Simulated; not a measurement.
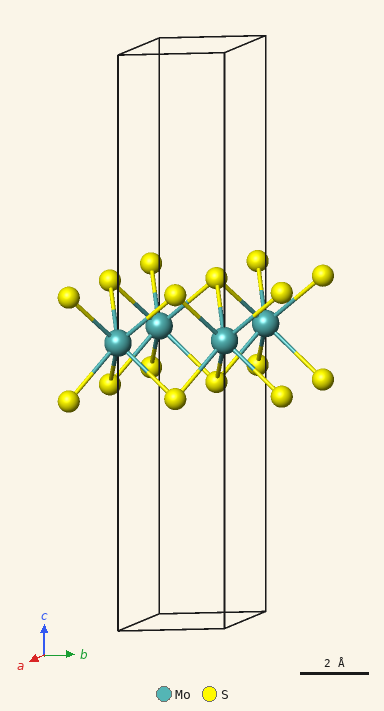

Shown here is a ball-and-stick view of the crystal, taken slightly off an axis. The frame is the simulation cell; atoms at its boundary are shown with their periodic copies. Bonds that leave the box are completed with the atoms at their other ends.

Describe the arrangement of the atoms.

- Chemical formula MoS$_{2}$.
- One cell contains 1 Mo, 2 S, 3 atoms in all.
- The neighbours of Mo are six S in a trigonal prismatic arrangement at about 2.4 Å. Each S atom is coordinated by three Mo in a trigonal pyramidal arrangement at about 2.4 Å. Not all metal-metal contacts are counted.
- The bonds build MoS2 layers parallel to (001).

Provenance: a structure listed in the Materials Project. The picture shows the end point of a geometry optimisation with DFT PBE, scalar-relativistic, plane waves, PAW.

The PBE cell relaxation behind this (3 atoms in its input) took 32 s of wall time on one thread of Intel Xeon at 2.7 GHz, with a peak memory of 0.44 GiB. The host was shared with other jobs. The program was a development build.
